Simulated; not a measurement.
# Single-point calculation of YIr₂Si₂

- system: YIr₂Si₂ (P1, 5 atoms in the cell)
- method: DFT PBE, scalar-relativistic, plane waves, PAW, no spin polarisation

The structure derives from an entry of the Crystallography Open Database. Figures and captions count atoms from 1; the log counts them from 0 in places.

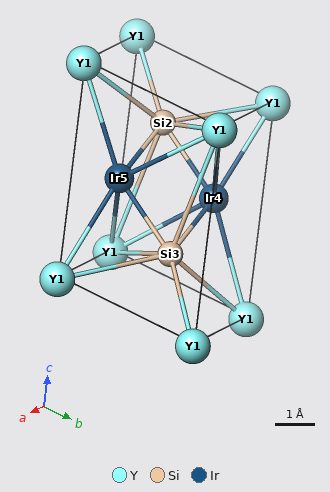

**Figure 1.** The structure (ball-and-stick view of the cell of the calculation, seen slightly off an axis; atoms are numbered from 1 in the order of the input).

Input file:
```yaml
crystal:
  lattice:
    - [4.05, 0.0, 0.0]
    - [0.0, 4.05, 0.0]
    - [-2.025, -2.025, 4.9525]
  atoms:
    - { symbol: "Y", position: [0.0109464451, -0.0050352735, -0.013847783] }
    - { symbol: Si, position: [0.375, 0.375, 0.75] }
    - { symbol: Si, position: [0.625, 0.625, 0.25] }
    - { symbol: Ir, position: [0.25, 0.75, 0.5] }
    - { symbol: Ir, position: [0.75, 0.25, 0.5] }
basis:
  ecutwfc: 500
  fft_grid_basis: typed
kpoints:
  mp_grid: { grid: [10, 10, 10] }
hamiltonian:
  xc: pbe
  pseudopotentials: { kind: paw }
scf:
  occupations: { method: gaussian, width: 0.05 }
output:
  forces: true
  stress: true
  eigenvalues: true
  bader: true
  write_density: true
  volumetric_format: npy
```

Launch command:
```bash
dft run input.yaml --threads 2 --pin off --max-ram 4096MiB --backend cpu --events-out ev --progress --plain --runs-dir out
```

What the program printed:
```
Engine: dft, aarch64-unknown-linux-gnu
Pseudopotentials: kind: paw
Pseudopotential: Y, paw, valence charge 11, recommended cutoff 420 eV (normal), Y.paw
Pseudopotential: Si, paw, valence charge 4, recommended cutoff 420 eV (normal), Si.paw
Pseudopotential: Ir, paw, valence charge 17, recommended cutoff 420 eV (normal), Ir.paw
Functional definition: PBE
  parameter kappa = 0.804
  parameter beta = 0.06672455060314922
  exchange = pbe_x(kappa = kappa, mu = beta*pi^2/3)
  correlation = pbe_c(beta = beta)
Crystal: 5 atoms, lattice volume = 81.233 Å³
Basis set: ecut = 500 eV, 2083 PW (Γ), exchange–correlation on 60×60×90 points (8 copies of the dense FFT grid, shifted against one another)
Bands: 32, of which v1, the nominal top of the filled ones, is band 27 counted from 1 (26 counted from 0)
Symmetry: 1 space group operations
Space group: P1 (ITA 1), of the structure as read, at distance tolerance 4.3e-5 Å
k-points: 504 of 1000 (time reversal used)
Non-local potential: Y, projectors of the file, l = 0: 3, l = 1: 2, l = 2: 2, l = 3: 1
Non-local potential: Si, projectors of the file, l = 0: 2, l = 1: 2, l = 2: 2
Non-local potential: Ir, projectors of the file, l = 0: 3, l = 1: 2, l = 2: 2, l = 3: 1
PAW form: soft (Blöchl's): semilocal exchange-correlation on the pseudo side does not see the compensation charge
PAW one-centre angular grid: Y, 590 points (default); XC on 64 Gauss nodes
PAW one-centre angular grid: Si, 110 points (default); XC on 64 Gauss nodes
PAW one-centre angular grid: Ir, 590 points (default); XC on 64 Gauss nodes
Initial density: superposition of atomic densities (neutral atoms: chi_scale 0, normalization atom), corrected by the library's trained network
Initial wavefunctions: pseudopotential atomic-orbital guess
Functional: x = pbe(κ = 0.804, μ = 0.2195149727645171), c = pbe(β = 0.06672455060314922)
SCF iter   1: F=—  HF=-28996.230232 eV  |F-HF|=—  |Δ(HF+E_count)|=         —  Δρ=2.71e-3  dr2=3.75e-3  ethr=1.77e-3  ⟨swp⟩=5.9  Hψ=65746  notcnv=0
preconditioner: auto → Kerker (q_TF=auto, 2.541 Å⁻¹)  [metal: Δε(μ)=0.017 eV  Ē_g=10.056 eV  σ=0.050 eV  W_gap=0.19  n_scr=32 (ndim 8)  ℏωp=24.4 eV  f_vac=0.000  D(μ)=1.97/eV (n_scr^D=10)]
SCF iter   2: F=—  HF=-28996.231039 eV  |F-HF|=—  |Δ(HF+E_count)|=   8.07e-4  Δρ=1.47e-3  dr2=1.29e-3  ethr=7.07e-6  ⟨swp⟩=2.0  Hψ=27721  notcnv=0
SCF iter   3: F=—  HF=-28996.230996 eV  |F-HF|=—  |Δ(HF+E_count)|=   4.28e-5  Δρ=3.17e-4  dr2=1.71e-4  ethr=2.43e-6  ⟨swp⟩=2.5  Hψ=23514  notcnv=0
SCF iter   4: F=—  HF=-28996.230948 eV  |F-HF|=—  |Δ(HF+E_count)|=   4.74e-5  Δρ=1.07e-4  dr2=1.89e-5  ethr=3.23e-7  ⟨swp⟩=2.0  Hψ=22129  notcnv=0
SCF iter   5: F=—  HF=-28996.230948 eV  |F-HF|=—  |Δ(HF+E_count)|=   7.02e-7  Δρ=2.15e-5  dr2=6.32e-7  ethr=3.57e-8  ⟨swp⟩=2.0  Hψ=22286  notcnv=0
SCF iter   6: F=-28996.230948 eV  HF=-28996.230948 eV  |F-HF|=1.63e-8  |Δ(HF+E_count)|=   2.51e-8  Δρ=5.38e-6  dr2=2.85e-8  ethr=1.89e-10  ⟨swp⟩=7.8  Hψ=66721  notcnv=0
SCF 1 converged in 6 iterations: F = -28996.230948 eV  dr2 = 2.85e-8
  greatest PAW one-centre occupation: 1.000 electrons in one spin orbital (limit 2), on the Ir atom at site 3 (counted from 0), in its partial waves of l = 0
```

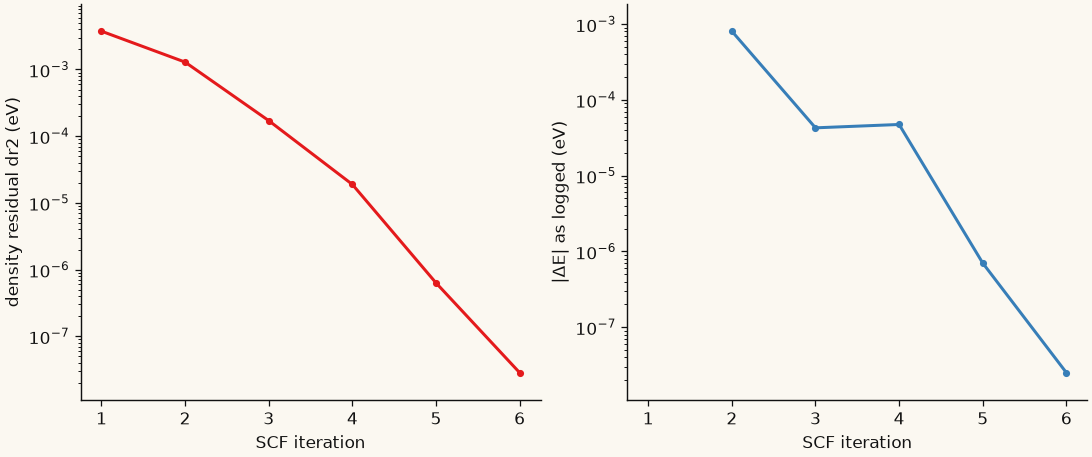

**Figure 2.** Convergence of the self-consistent field: density residual dr2 and size of the energy change against the SCF iteration. The residual falls at every step.

```
SCF converged after 6 iterations
Free energy (F): -28996.230948 eV
Harris-Foulkes:  -28996.230948 eV  (|F-HF|=1.63e-8)
Internal energy: -28996.228477 eV  (E = F + TS)
E sigma→0 (E₀):  -28996.229712 eV
Entropy (-TS):   -0.002470 eV (-0.494 meV/atom)
Fermi energy:    16.662843 eV
--- Per-component energies (eV) ---
  E_band       = -434.261708
  E_kinetic    = 1646.063636
  E_local      = -4366.606980  (includes V_loc(G=0)·N_el)
  E_nonlocal   = 244.682813
  E_hartree    = 1733.398441
  E_xc         = -826.771266
  E_vxc        = -902.332986  (∫ρ·V_xc dr)
  E_paw        = -22298.324190  (= ΣΔE_a)
  E_vpaw       = -522.873883  (= ΣTr[D̂ρ^β])
  E_aug_tail   = -0.000005  (compensation charges beyond the density's cutoff)
  E_ewald      = -5128.670925
  E_smearing   = -0.002470  (= −TS)
  E_closure    = -0.000000  (closes the sum)
  Σ components = -28996.230948   (vs F -28996.230948, Δ=0.00e0)
--- Forces (eV/Å), atoms counted from 1 ---
  atom   1  Y     -0.35935772    -0.03776599     0.54369098
  atom   2  Si     0.17463831     0.01862736     0.91388339
  atom   3  Si     0.13698617     0.01460236    -1.12440285
  atom   4  Ir     0.03926892     0.00065904    -0.17277565
  atom   5  Ir     0.00845931     0.00387667    -0.16037716
  max |Σ_I F_I| component: 1.87e-5 eV/Å
--- Stress (GPa, compression-positive) ---
        6.269242       0.017465      -0.184222
        0.017465       6.276773      -0.019517
       -0.184222      -0.019517       5.765002
  P = ⅓ Tr σ = 6.1037 GPa (61.037 kbar)
--- Band table (eV; the first three rows and the last of 504) ---
  k-point 0: bands = ["-75.8649", "-75.8435", "-32.9769", "-32.9765", "-32.7506", "-32.7502", "-32.6699", "-32.6189", "-25.9074", "-5.9533", "-5.9218", "-5.9215", "4.6560", "7.7735", "9.4313", "10.8907", "11.1257", "11.1297", "13.0341", "13.6870", "13.6904", "14.1049", "14.5595", "15.3710", "15.3986", "15.4140", "15.9930", "17.2144", "18.9647", "19.1176", "19.4552", "20.2695"]
  k-point 1: bands = ["-75.8649", "-75.8435", "-32.9769", "-32.9765", "-32.7506", "-32.7502", "-32.6700", "-32.6189", "-25.9072", "-5.9559", "-5.9215", "-5.9212", "4.7174", "7.6488", "9.5019", "10.8941", "11.1190", "11.1227", "12.8773", "13.6484", "13.6508", "13.9092", "14.7376", "15.3919", "15.4470", "15.4531", "16.2805", "17.2143", "19.0374", "19.2497", "19.4664", "20.3870"]
  k-point 2: bands = ["-75.8649", "-75.8435", "-32.9770", "-32.9765", "-32.7506", "-32.7502", "-32.6701", "-32.6188", "-25.9067", "-5.9628", "-5.9208", "-5.9204", "4.8952", "7.3469", "9.6290", "10.9027", "11.1025", "11.1053", "12.5732", "13.5123", "13.5482", "13.5811", "15.1522", "15.4132", "15.5808", "15.5862", "16.9211", "17.2143", "19.0752", "19.6085", "19.6674", "20.4040"]
  k-point 503: bands = ["-75.8543", "-75.8540", "-33.0115", "-33.0008", "-32.7335", "-32.7234", "-32.6436", "-32.6431", "-25.8968", "-6.0246", "-6.0135", "-5.9359", "6.8324", "8.5440", "9.3994", "9.4544", "12.2159", "12.4948", "12.5898", "12.8155", "12.9243", "13.0315", "13.2534", "14.6879", "14.6946", "14.7691", "15.0087", "17.5598", "17.7434", "19.9023", "20.2834", "20.9002"]
--- Bader charges: 5 sites ---
  site symbol  charge [e]  shift [e]
     0      Y      1.6964     0.0000
     1     Si      0.7709     0.0281
     2     Si      0.7708     0.0272
     3     Ir     -1.6191     0.0276
     4     Ir     -1.6191     0.0276
  estimated error of the sums over rays = 8.1e-4 e
```

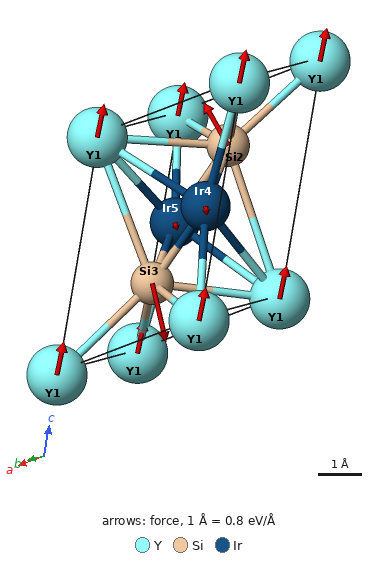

**Figure 3.** Forces on the atoms as red arrows (ball-and-stick view of the cell of the calculation, seen at an oblique angle; atoms are numbered from 1 in the order of the input). The largest act on Si3 (1.13 eV/Å); Si2 (0.93 eV/Å); Y1 (0.65 eV/Å). The geometry is not a stationary point of this energy.

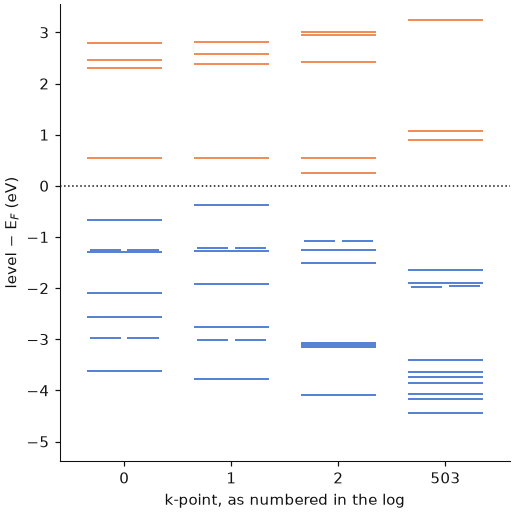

**Figure 4.** Kohn–Sham levels near the Fermi level (dotted) at the few k-points that the log prints; levels within 0.02 eV of each other stand side by side. The system is metallic on the full mesh.

Results in brief:

| quantity | value |
| --- | --- |
| outcome | converged |
| space group (tolerance 0.01 Å) | P1 (1) |
| electrons treated | 53 |
| free energy | −28996.2309 eV |
| Fermi energy | 16.663 eV |
| gap on the k-point mesh | none (metallic) |
| pressure | 6.10 GPa |
| largest force (length of the vector) | 1.133 eV/Å |
| hardware | 2 threads of Arm Neoverse N1, 98 GiB of memory available, shared host |
| wall time | 2.8 min (CPU time 5.5 min) |
| peak memory | 1.3 GiB |

Notes:

Spin–orbit coupling is left out, which matters for Ir. The cell is under a pressure of 6.1 GPa at this level, so it is not at its equilibrium volume.
